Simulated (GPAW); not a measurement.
# Band structure of RuP₂

RuP₂ (space group Pnnm, No. 58), with a = 5.117 Å, b = 5.891 Å and c = 2.871 Å. The plot shows bands calculated in GPAW with the LDA functional (a plane-wave cutoff of 450 eV). Dots are the computed points. Zero is the top of the valence band.

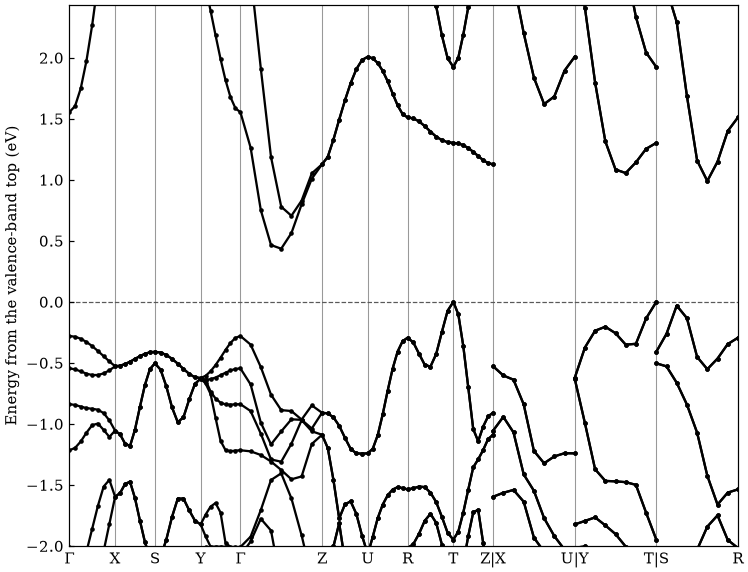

On the lines shown, the highest filled state is at T, the lowest empty one between Z and Γ (about 50 % of the way from Z). The gap between them is 0.44 eV and indirect; the smallest vertical gap is 1.23 eV, between Γ and Z (about 38 % of the way from Γ). Gaps from LDA tend to fall short of measured ones, often by a third or more. Spin–orbit coupling isn't included.

| point | highest filled (eV) | lowest empty (eV) | difference (eV) |
| --- | --- | --- | --- |
| Γ | −0.28 | 1.55 | 1.83 |
| X | −0.53 | 3.80 | 4.33 |
| S | −0.41 | 2.62 | 3.03 |
| Y | −0.62 | 2.75 | 3.38 |
| Z | −0.91 | 1.13 | 2.04 |
| U | −1.24 | 2.01 | 3.25 |
| R | −0.29 | 1.51 | 1.81 |
| T | 0.00 | 1.30 | 1.30 |

Some of these levels lie outside the frame of the plot.

Wall times in the study that this comes from, which may hold more runs than are used here (GPAW, LDA, P2Ru, 6 atoms, cutoff 450 eV), all on 4 MPI ranks of AMD EPYC 7R43 (Zen 3), shared host:

| run | k-mesh | wall time |
| --- | --- | --- |
| SCF | 6×4×8 | 21 s |
| bands | – | 22 s |

Each time is that of one step. Some steps read the files of earlier runs, which need not all be listed here.
